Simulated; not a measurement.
# Y2Cl3: a trial structure relaxed

Where does this trial cell of Y2Cl3 go when cell and atoms are let free?

Method: DFT PBE, scalar-relativistic, plane waves, PAW.

## Step 1: The system as given

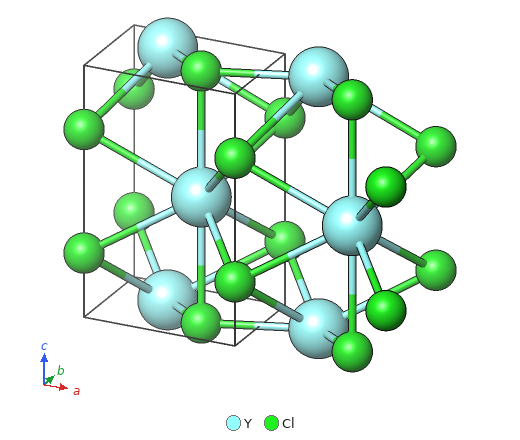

Start, viewed slightly off an axis; yttrium teal, chlorine green. 2×1×1 cells are drawn. Atoms on the faces are drawn again on the opposite ones.

Coordinates:

```
CELL_PARAMETERS angstrom
4.91022 0.00000 0.00000
-2.45511 4.25237 0.00000
0.00000 0.00000 6.02957
ATOMIC_POSITIONS crystal
Y 0.66667 0.33333 0.50000
Y 0.33333 0.66667 0.00000
Cl 0.00000 0.00000 0.74540
Cl 0.00000 0.00000 0.25460
Cl 0.66667 0.33333 0.00000
```

The cell is invented: species swapped into a database cell of Fe3Ge2 (P-6m2, No. 187), with Cl on the Fe sites and Y on the Ge sites. The dimensions are guesses.

## Step 2: A first look at the guess

File input.yaml:

```yaml
crystal:
  lattice:
    - [4.91021626, 0.0, 0.0]
    - [-2.45510813, 4.25237202, 0.0]
    - [0.0, 0.0, 6.02956764]
  atoms:
    - { symbol: "Y", position: [0.66666667, 0.33333333, 0.5] }
    - { symbol: "Y", position: [0.33333333, 0.66666667, 0.0] }
    - { symbol: Cl, position: [0.0, 0.0, 0.74540001] }
    - { symbol: Cl, position: [0.0, 0.0, 0.25459999] }
    - { symbol: Cl, position: [0.66666667, 0.33333333, 0.0] }
basis:
  ecutwfc: 420
kpoints:
  mp_grid: { grid: [6, 6, 4] }
hamiltonian:
  xc: pbe
scf:
  occupations: { method: gaussian, width: 0.1 }
  lower_state_search: "off"
output:
  forces: true
  stress: true
  eigenvalues: true
```

Command:

```console
dft run input.yaml --threads 1 --pin off --max-ram 2560MiB --backend cpu --events-out ev --progress --plain --runs-dir out
```

What it wrote, cut to the lines that bear on the results:

```text
[...]
SCF converged after 7 iterations
Free energy (F): -10941.879362 eV
[...]
E sigma→0 (E₀):  -10941.863783 eV
Entropy (-TS):   -0.031159 eV (-6.232 meV/atom)
Fermi energy:    9.345940 eV
[...]
--- Forces (eV/Å), atoms counted from 1 ---
  atom   1  Y      0.00000000     0.00000000     0.00000000
  atom   2  Y      0.00000000    -0.00000000     0.00000000
  atom   3  Cl    -0.00000000     0.00000000    -0.00565052
  atom   4  Cl    -0.00000000     0.00000000     0.00565052
  atom   5  Cl     0.00000000    -0.00000000     0.00000000
[...]
--- Stress (GPa, compression-positive) ---
       -5.428418       0.000000       0.000000
        0.000000      -5.428418       0.000000
        0.000000       0.000000       0.547771
  P = ⅓ Tr σ = -3.4364 GPa (-34.364 kbar)
--- Band table (eV; the first three rows and the last of 21) ---
  k-point 0: bands = ["-35.3808", "-35.3371", "-15.4365", "-15.3961", "-15.3961", "-15.2441", "-15.2441", "-15.0817", "-9.3441", "-7.8373", "-7.2450", "1.8002", "1.8002", "2.2992", "2.6410", "3.9262", "3.9262", "4.1122", "4.1122", "6.3936", "7.7310", "8.8558", "8.8558", "9.9279", [...]
[...]
```

It took 3.8 s on 1 thread of Intel Xeon Platinum 8488C (Sapphire Rapids), shared host; peak memory 0.41 GiB.

From the probe: pressure -3.4 GPa, largest force 0.01 eV/Å, gap on this mesh none (metal). The coarse relaxation is skipped.

(Continued in part 2 of 3.)
